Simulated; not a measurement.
# H8N2Si2Sn: a spread of methods and bases, part 2 of 2

Gaussian basis; the settings change from run to run.

## (6) PBE0-DH/ANO-RCC-VTZP

Options: charge +1, multiplicity 2, relativity set to none, the search for lower states set to full.

The input, in.yaml:

```yaml
crystal:
  periodic: [false, false, false]
  atoms:
    - {symbol: N, position_ang: [-1.022285, 1.889567, -1.616153]}
    - {symbol: Sn, position_ang: [0.332152, 2.071376, -0.135408]}
    - {symbol: N, position_ang: [0.338490, 0.054693, 0.381344]}
    - {symbol: Si, position_ang: [1.289285, -0.413011, 1.743854]}
    - {symbol: Si, position_ang: [-0.507359, -1.161413, -0.503933]}
    - {symbol: H, position_ang: [-1.557768, 1.073513, -1.872454]}
    - {symbol: H, position_ang: [-1.300082, 2.687015, -2.167361]}
    - {symbol: H, position_ang: [2.343787, -1.403737, 1.388279]}
    - {symbol: H, position_ang: [0.466713, -1.010090, 2.832750]}
    - {symbol: H, position_ang: [1.955336, 0.810296, 2.278403]}
    - {symbol: H, position_ang: [0.032540, -1.331456, -1.881534]}
    - {symbol: H, position_ang: [-1.956367, -0.836252, -0.641402]}
    - {symbol: H, position_ang: [-0.393943, -2.465401, 0.208316]}
basis:
  gaussian: {orbitals: ANO-RCC-VTZP}
total_charge: 1
magnetization: {spin_polarized: true, initial_magnetization: 1}
hamiltonian: {xc: {name: PBE0-DH}, pseudopotentials: {relativity: none}}
scf: {lower_state_search: full}
output: {forces: true}
```

On the command line:

```bash
> dft run in.yaml --threads 4 --pin off --events-out ev --progress --plain --max-ram 11315MiB
```

Log, cut to the lines that bear on the results:

```text
Functional definition: PBE0-DH
  name "PBE0-DH"
  cite "Brémond & Adamo, J. Chem. Phys. 135, 024106 (2011) doi:10.1063/1.3604569"
  cite "Perdew, Burke & Ernzerhof, Phys. Rev. Lett. 77, 3865 (1996) doi:10.1103/PhysRevLett.77.3865"
[...]
1941 factors; integrals over basis functions are off by at most 9.5e-4 eV
[...]
mean field -178145.16879290 eV, -6546.7142020066 hartree, gradient 7.8e-6 eV, S^2 0.758295; 7 other end points of the search recorded, 0 dependent functions left out
30 core orbitals not correlated: weight in the atoms' cores, before any rotation towards them, 0.996 or more for the frozen orbitals, at most 0.000 for the correlated occupied ones
reference -178145.16885930 eV, -6546.7142044467 hartree; 20, 19 occupied and 258, 259 virtual orbitals, 1941 factors
second order -37.99056640 eV of doubles, -0.00000000 eV of singles
[...]
WARN: the results are in doubt because the basis set is contracted for relativity, which is off
[...]
Atom 3 at     1.289285    -0.413011     1.743854 Å, force     0.451645     0.764346     0.439415 eV/Å
Atom 4 at    -0.507359    -1.161413    -0.503933 Å, force    -0.374543     0.323566    -0.709825 eV/Å
Atom 5 at    -1.557768     1.073513    -1.872454 Å, force     0.426318     0.219320     0.715664 eV/Å
Atom 6 at    -1.300082     2.687015    -2.167361 Å, force    -0.000183    -0.124982    -0.012518 eV/Å
Atom 7 at     2.343787    -1.403737     1.388279 Å, force    -0.292971     0.230770    -0.095798 eV/Å
Atom 8 at     0.466713    -1.010090     2.832750 Å, force    -0.010149     0.178771    -0.348209 eV/Å
Atom 9 at     1.955336     0.810296     2.278403 Å, force    -0.174390     0.177244    -0.275220 eV/Å
Atom 10 at     0.032540    -1.331456    -1.881534 Å, force     0.048541     0.190660     0.245945 eV/Å
Atom 11 at    -1.956367    -0.836252    -0.641402 Å, force     0.214696     0.173515     0.088015 eV/Å
Atom 12 at    -0.393943    -2.465401     0.208316 Å, force     0.124160     0.585865    -0.132825 eV/Å
Dipole moment:    -0.066981     0.805545    -0.258174 e Å
In doubt: the basis set is contracted for relativity, which is off
```

It took 1.9 min on 4 threads of Intel Xeon 6975P-C, shared host; peak memory 2.5 GiB.

Largest force 8.027 eV/Å, ⟨S²⟩ 0.758. The log holds a warning on this run.

## (7) B97/def2-TZVPD

Options: density fitting with def2-universal-jkfit, a point charge of 2.00 e beside it, high accuracy.

Changes to in.yaml since step 6:

```diff
@@ -17,7 +17,5 @@
 basis:
-  gaussian: {orbitals: ANO-RCC-VTZP}
-total_charge: 1
-magnetization: {spin_polarized: true, initial_magnetization: 1}
-hamiltonian: {xc: {name: PBE0-DH}, pseudopotentials: {relativity: none}}
-scf: {lower_state_search: full}
+  gaussian: {orbitals: def2-TZVPD, fitting: {mean_field: def2-universal-jkfit}, point_charges: [{charge: 2.00, position_ang: [5.462, 0.348, 0.421]}]}
+hamiltonian: {xc: {name: B97}}
+accuracy: high
 output: {forces: true}
```

The command is unchanged.

Log, cut to the lines that bear on the results:

```text
Functional definition: B97
  name "B97"
  cite "Becke, J. Chem. Phys. 107, 8554 (1997) doi:10.1063/1.475007"
[...]
      + integral(e_c_pw_opposite_spin*poly(b97_u_opposite, cos0, cos1, cos2))
772 factors; integrals over basis functions are off by at most 6.0e-1 eV
[...]
mean field -24699.68940481 eV, -907.6968435760 hartree, gradient 5.0e-8 eV, S^2 0.000000; 4 other end points of the search recorded, 0 dependent functions left out
[...]
reference -24699.68940865 eV, -907.6968437171 hartree; 36, 36 occupied and 252, 252 virtual orbitals, 772 factors
Total energy: -24699.68940865 eV, -907.6968437171 hartree
Atom 0 at    -1.022285     1.889567    -1.616153 Å, force     0.465469     0.129553    -0.100874 eV/Å
Atom 1 at     0.332152     2.071376    -0.135408 Å, force    -0.141178     0.184682    -0.140084 eV/Å
Atom 2 at     0.338490     0.054693     0.381344 Å, force     0.544990     0.119116     0.762026 eV/Å
Atom 3 at     1.289285    -0.413011     1.743854 Å, force     1.828541     0.584777    -1.427058 eV/Å
Atom 4 at    -0.507359    -1.161413    -0.503933 Å, force    -0.804925    -0.968028    -0.510654 eV/Å
Atom 5 at    -1.557768     1.073513    -1.872454 Å, force    -0.318385    -0.103214     0.166658 eV/Å
Atom 6 at    -1.300082     2.687015    -2.167361 Å, force    -0.143608     0.214190    -0.077269 eV/Å
Atom 7 at     2.343787    -1.403737     1.388279 Å, force     0.545787    -0.090676    -0.120257 eV/Å
Atom 8 at     0.466713    -1.010090     2.832750 Å, force    -0.121186     0.095678    -0.001431 eV/Å
Atom 9 at     1.955336     0.810296     2.278403 Å, force     0.555273    -0.083210    -0.151753 eV/Å
Atom 10 at     0.032540    -1.331456    -1.881534 Å, force     0.079163     0.070594     0.145842 eV/Å
Atom 11 at    -1.956367    -0.836252    -0.641402 Å, force     0.174370     0.092816     0.175263 eV/Å
Atom 12 at    -0.393943    -2.465401     0.208316 Å, force     0.112506     0.147102     0.067749 eV/Å
Dipole moment:    -2.676441     0.601217    -0.696710 e Å
```

It took 32 s on 4 threads of Intel Xeon 6975P-C, shared host; peak memory 1.1 GiB.

Largest force 2.392 eV/Å, dipole 13.59 D.

## (8) PBEsol/def2-TZVPD

Changes to in.yaml since step 7:

```diff
@@ -17,5 +17,4 @@
 basis:
-  gaussian: {orbitals: def2-TZVPD, fitting: {mean_field: def2-universal-jkfit}, point_charges: [{charge: 2.00, position_ang: [5.462, 0.348, 0.421]}]}
-hamiltonian: {xc: {name: B97}}
-accuracy: high
+  gaussian: {orbitals: def2-TZVPD}
+hamiltonian: {xc: {name: PBEsol}}
 output: {forces: true}
```

Same command.

Log, cut to the lines that bear on the results:

```text
Functional definition: PBEsol
  name "PBEsol"
  cite "Perdew et al., Phys. Rev. Lett. 100, 136406 (2008) doi:10.1103/PhysRevLett.100.136406"
  cite "Perdew, Burke & Ernzerhof, Phys. Rev. Lett. 77, 3865 (1996) doi:10.1103/PhysRevLett.77.3865"
  parent pbesol
[...]
1720 factors; their error is unknown
[...]
mean field -24641.04764231 eV, -905.5417985529 hartree, gradient 4.5e-5 eV, S^2 0.000000; 0 other end points of the search recorded, 0 dependent functions left out
[...]
reference -24641.04770688 eV, -905.5418009259 hartree; 36, 36 occupied and 252, 252 virtual orbitals, 1720 factors
Total energy: -24641.04770688 eV, -905.5418009259 hartree
Atom 0 at    -1.022285     1.889567    -1.616153 Å, force     0.275413     0.011436     0.254188 eV/Å
Atom 1 at     0.332152     2.071376    -0.135408 Å, force     0.146942     0.126849     0.140136 eV/Å
[...]
Atom 3 at     1.289285    -0.413011     1.743854 Å, force     0.013007     0.002274     0.011145 eV/Å
Atom 4 at    -0.507359    -1.161413    -0.503933 Å, force     0.010359     0.015312    -0.011697 eV/Å
Atom 5 at    -1.557768     1.073513    -1.872454 Å, force    -0.275363    -0.480220    -0.116711 eV/Å
Atom 6 at    -1.300082     2.687015    -2.167361 Å, force    -0.130873     0.423303    -0.273912 eV/Å
Atom 7 at     2.343787    -1.403737     1.388279 Å, force     0.154252    -0.148204    -0.055559 eV/Å
Atom 8 at     0.466713    -1.010090     2.832750 Å, force    -0.125730    -0.089457     0.158741 eV/Å
Atom 9 at     1.955336     0.810296     2.278403 Å, force     0.090425     0.185134     0.067605 eV/Å
Atom 10 at     0.032540    -1.331456    -1.881534 Å, force     0.080418    -0.023105    -0.206113 eV/Å
Atom 11 at    -1.956367    -0.836252    -0.641402 Å, force    -0.223260     0.060614    -0.023887 eV/Å
Atom 12 at    -0.393943    -2.465401     0.208316 Å, force     0.014872    -0.186588     0.110436 eV/Å
Dipole moment:    -0.116837     0.323028    -0.191633 e Å
```

Run time: 2.8 s. Hardware: 4 threads of Intel Xeon 6975P-C, shared host.

Largest force 0.566 eV/Å, dipole 1.89 D.

## (9) PBE-QIDH/def2-SVPD

Set apart from the defaults: high accuracy, the search for lower states set to off.

Changes to in.yaml since step 8:

```diff
@@ -17,4 +17,6 @@
 basis:
-  gaussian: {orbitals: def2-TZVPD}
-hamiltonian: {xc: {name: PBEsol}}
+  gaussian: {orbitals: def2-SVPD}
+hamiltonian: {xc: {name: PBE-QIDH}}
+accuracy: high
+scf: {lower_state_search: off}
 output: {forces: true}
```

Launched as before.

Log, cut to the lines that bear on the results:

```text
Functional definition: PBE-QIDH
  name "PBE-QIDH"
  cite "Brémond, Sancho-García, Pérez-Jiménez & Adamo, J. Chem. Phys. 141, 031101 (2014) doi:10.1063/1.4890314"
  cite "Perdew, Burke & Ernzerhof, Phys. Rev. Lett. 77, 3865 (1996) doi:10.1103/PhysRevLett.77.3865"
[...]
3939 factors; integrals over basis functions are off by at most 3.4e-9 eV
[...]
mean field -24661.04777290 eV, -906.2767897953 hartree, gradient 4.1e-8 eV, S^2 0.000000; 0 other end points of the search recorded, 0 dependent functions left out
16 core orbitals not correlated: weight in the atoms' cores, before any rotation towards them, 1.000 or more for the frozen orbitals, at most 0.000 for the correlated occupied ones
reference -24661.04777464 eV, -906.2767898594 hartree; 20, 20 occupied and 148, 148 virtual orbitals, 3939 factors
second order -21.52380573 eV of doubles, -0.00000000 eV of singles
[...]
Atom 4 at    -0.507359    -1.161413    -0.503933 Å, force    -0.297090    -0.340403    -0.313849 eV/Å
Atom 5 at    -1.557768     1.073513    -1.872454 Å, force    -0.033804    -0.058107    -0.024257 eV/Å
Atom 6 at    -1.300082     2.687015    -2.167361 Å, force    -0.008875     0.034530    -0.022724 eV/Å
Atom 7 at     2.343787    -1.403737     1.388279 Å, force    -0.025226     0.007131    -0.001037 eV/Å
Atom 8 at     0.466713    -1.010090     2.832750 Å, force     0.007513     0.000647    -0.026115 eV/Å
Atom 9 at     1.955336     0.810296     2.278403 Å, force    -0.007830    -0.027987    -0.002840 eV/Å
Atom 10 at     0.032540    -1.331456    -1.881534 Å, force    -0.014541     0.008678     0.019839 eV/Å
Atom 11 at    -1.956367    -0.836252    -0.641402 Å, force     0.026399    -0.010104     0.000809 eV/Å
Atom 12 at    -0.393943    -2.465401     0.208316 Å, force     0.006608     0.024205    -0.003173 eV/Å
Dipole moment:    -0.106259     0.312706    -0.174389 e Å
Checks for a lower state left out: starts, cluster_reference, orbital_swaps, neighbouring_geometries, increment
```

Wall time 23 s (4 threads of Intel Xeon 6975P-C, shared host); peak memory 1.4 GiB.

Largest force 0.567 eV/Å, dipole 1.79 D.

## (10) The runs in one table

```
               level  charge  multiplicity               geometry  functions  energy (eV)     time
    BHLYP/def2-TZVPD       0             1                relaxed        288   -24697.888      5 s
  rPW86-PBE/def2-SVP       1             2                 scaled        130   -24711.354     21 s
  PBEsol/def2-mTZVPP       1             2                relaxed        178   -24632.209    4.2 s
       RPBE/def2-SVP       0             1   shaken, point charge        130   -24691.028    1.3 s
PBE0-DH/ANO-RCC-VTZP       1             2                relaxed        308  -178149.918  1.9 min
      B97/def2-TZVPD       0             1  relaxed, point charge        288   -24699.689     32 s
   PBEsol/def2-TZVPD       0             1                relaxed        288   -24641.048    2.8 s
  PBE-QIDH/def2-SVPD       0             1                relaxed        184   -24668.222     23 s
```

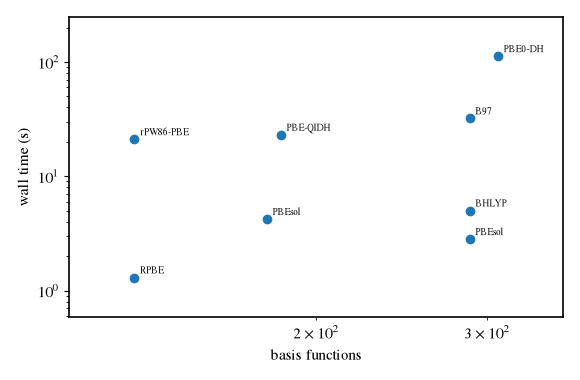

Wall time against the number of basis functions (shared host).

## (11) Outcome

What follows sums up all 2 parts.

```
                                         quantity                          value
                                             runs                              8
                                         quickest           RPBE/def2-SVP, 1.3 s
                                          slowest  PBE0-DH/ANO-RCC-VTZP, 1.9 min
spread of total energies, same state and geometry                        56.8 eV
                  dipole, same state and geometry                 1.79 to 1.89 D
```

In words: Run time spans a factor of 86, from RPBE/def2-SVP to PBE0-DH/ANO-RCC-VTZP. The jobs differ in tasks and options as well as level. Total energies at one charge and spin differ by 57 eV between levels, so only differences within one level mean anything. At the PBE0-D4/def2-TZVP geometry and in the same state, runs without warnings or point charges leave forces up to 0.57 eV/Å (PBE-QIDH/def2-SVPD). At that geometry and state the dipole changes by 5 % between the lowest and highest value.
